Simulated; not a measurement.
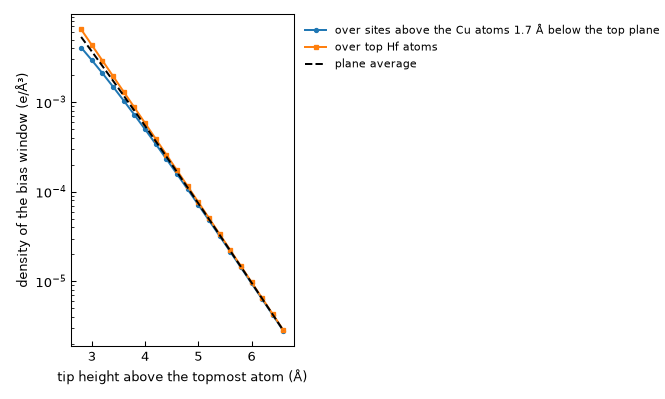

Approach curves over Hf2Cu(001) (I4/mmm bulk, 6 atomic planes (those closer than 0.6 Å count as one), 9 Å, Hf-terminated) at a sample bias of +1.50 V.

Model: Tersoff–Hamann, s-wave tip, no tip–sample forces. Bias windows are sharp sums over the levels of the k mesh.

All numbers here come from DFT PBE, scalar-relativistic, plane waves, PAW. Cutoff 420 eV, 19 × 19 k-points, Gaussian smearing 0.1 eV, dipole correction. The slab is a cut without reconstruction beyond its cell, at the source's lattice constants, with its lower half held fixed and the rest relaxed. No spin polarisation. Spin–orbit coupling is left out; with Hf it can shift levels and gaps. The run couldn't confirm all of its levels under its output density. The run warns that the functional's potential is rough in the thin density of the vacuum, where the tip is; weak contrasts and barriers may feel it. On this mesh the free atoms still feel up to 0.09 eV/Å.

Input file:

```yaml
crystal:
  lattice:
    - [3.1695, 0.0, 0.0]
    - [0.0, 3.1695, 0.0]
    - [0.0, 0.0, 26.1293060933]
  atoms:
    - { symbol: Hf, position: [0.0, 0.0, 0.3253052327] }
    - { symbol: Cu, position: [0.5, 0.5, 0.393478805] }
    - { symbol: Hf, position: [0.0, 0.0, 0.4616523669] }
    - { symbol: Hf, position: [0.5, 0.5, 0.5409297296] }
    - { symbol: Cu, position: [0.0, 0.0, 0.6089669587] }
    - { symbol: Hf, position: [0.5, 0.5, 0.6726113088] }
basis:
  ecutwfc: 420.0
  fft_grid_basis: typed
kpoints:
  mp_grid: { grid: [19, 19, 1] }
hamiltonian:
  xc: pbe
  pseudopotentials: { kind: paw }
scf:
  occupations: { method: gaussian, width: 0.1 }
output:
  forces: true
  eigenvalues: true
  band_densities:
    - { e_range: [-2.0, -1.0] }
    - { e_range: [-1.0, -0.5] }
    - { e_range: [-0.5, -0.25] }
    - { e_range: [-0.25, 0.0] }
    - { e_range: [0.0, 0.25] }
    - { e_range: [0.25, 0.5] }
    - { e_range: [0.5, 1.0] }
    - { e_range: [1.0, 1.5] }
  band_residual_tolerance: 1.0e-05
  write_potential: true
  elf: true
  write_density: true
  volumetric_format: npy
efield:
  axis: 3
  dipole_correction: true
  ramp_width: 0.04
checkpoint:
  read: start.run
  write: ck
  compress: false
  write_wavefunctions: false
  write_every: 100000
```

Launched as:

```sh
dft run input.yaml --threads 1 --pin off --max-ram 2211MiB --backend cpu --events-out ev --progress --plain --runs-dir out
```

Cost without the relaxation before it: 7.4 min on 1 thread of Arm Neoverse N1 (shared host), peak memory 1 GiB.

**How fast does the current decay, and what apparent barrier height does that imply?**

Near 4 Å the plane average falls as exp(−1.95 z/Å), a factor of 7.1 per ångström, which gives an apparent barrier of 3.6 eV (0.952 eV Å² times the slope squared). The vacuum level lies 3.91 eV above zero bias. The upper edge of the window lies 2.41 eV under it. The curve is still bending at 4 Å, since the potential hasn't yet risen to the vacuum level: further out the slope reaches 2.06 per Å, an apparent barrier of 4.0 eV. That far value is well above 2.41 eV. At 4 Å the 0.50 eV of states nearest the upper edge carry 13 % of the density, so deeper states, or ones away from the zone centre, set the barrier.
